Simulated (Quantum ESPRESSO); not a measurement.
# Neighbours in SrFe₂As₂, shell by shell

SrFe₂As₂, tetragonal, space group I4/mmm (No. 139), a = 3.911 Å and c = 10.979 Å. Cell and atoms were relaxed with LDA in Quantum ESPRESSO.

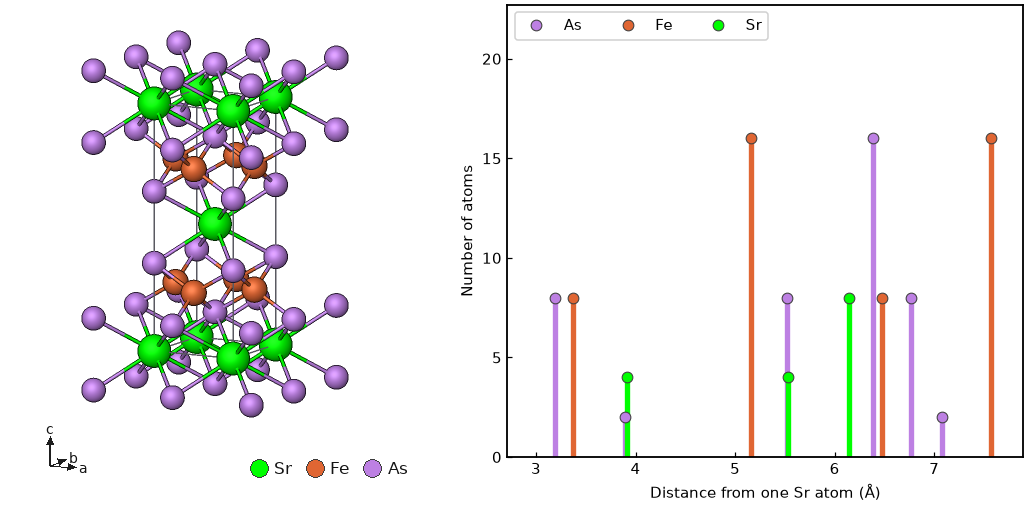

Counting outward from one Sr, the atoms come in shells: 8 As at 3.19 Å, 8 Fe at 3.37 Å, 2 As at 3.90 Å and 4 Sr at 3.91 Å. A pair distribution function has its peaks at these distances, each broadened by the atoms' motion. The nearest other Sr atoms lie 3.91 Å away, 1.23 times as far as the first shell.

| distance (Å) | element | atoms |
| --- | --- | --- |
| 3.191 | As | 8 |
| 3.370 | Fe | 8 |
| 3.897 | As | 2 |
| 3.911 | Sr | 4 |
| 5.163 | Fe | 16 |
| 5.521 | As | 8 |
| 5.531 | Sr | 4 |
| 6.147 | Sr | 8 |
| 6.385 | As | 16 |
| 6.477 | Fe | 8 |
| 6.766 | As | 8 |
| 7.082 | As | 2 |
| 7.566 | Fe | 16 |

Cost of the run (Quantum ESPRESSO's pw.x, cell relaxation, LDA, spin-polarised, SrFe2As2, 5 atoms, k-mesh 6×6×6, cutoff 612.3 eV): 22 min of wall time on 4 MPI ranks of Arm Neoverse V1, shared host.

[This study's Quantum ESPRESSO runs used version 7.5.]
